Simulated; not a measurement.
# The band structure of MgTe

MgTe (space group P6₃mc, No. 186); a = 4.540 Å and c = 7.388 Å. The bands below were calculated with the PBE functional (a plane-wave cutoff of 420 eV and 6 × 6 × 4 k-points). Dots are the computed points. Zero is the top of the valence band.

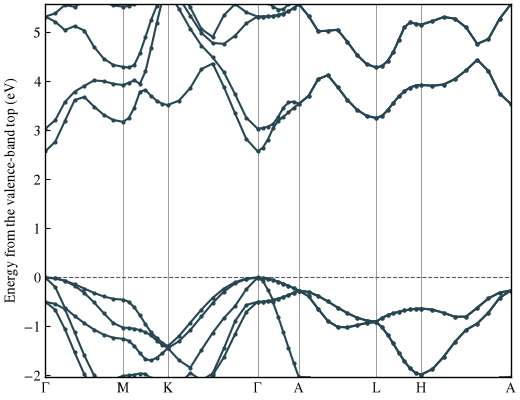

Both band edges lie at Γ on this path. The gap is 2.58 eV and direct on this path, to within 0.01 eV. PBE as a rule gives too small a gap, so the measured one is probably larger. Spin–orbit coupling is left out; with Te in the crystal it would split and shift some of these bands, gaps included.

Run times and hardware (PBE+D3(BJ), MgTe, 4 atoms, k-mesh 6×6×4, cutoff 420 eV), all on 2 threads of Intel Xeon 6975P-C (Granite Rapids), shared host:

| run | dense mesh | wall time |
| --- | --- | --- |
| cell relaxation | – | 4 s |
| SCF, dense-mesh levels and bands, from a saved state | 12×12×6 | 9.8 s |
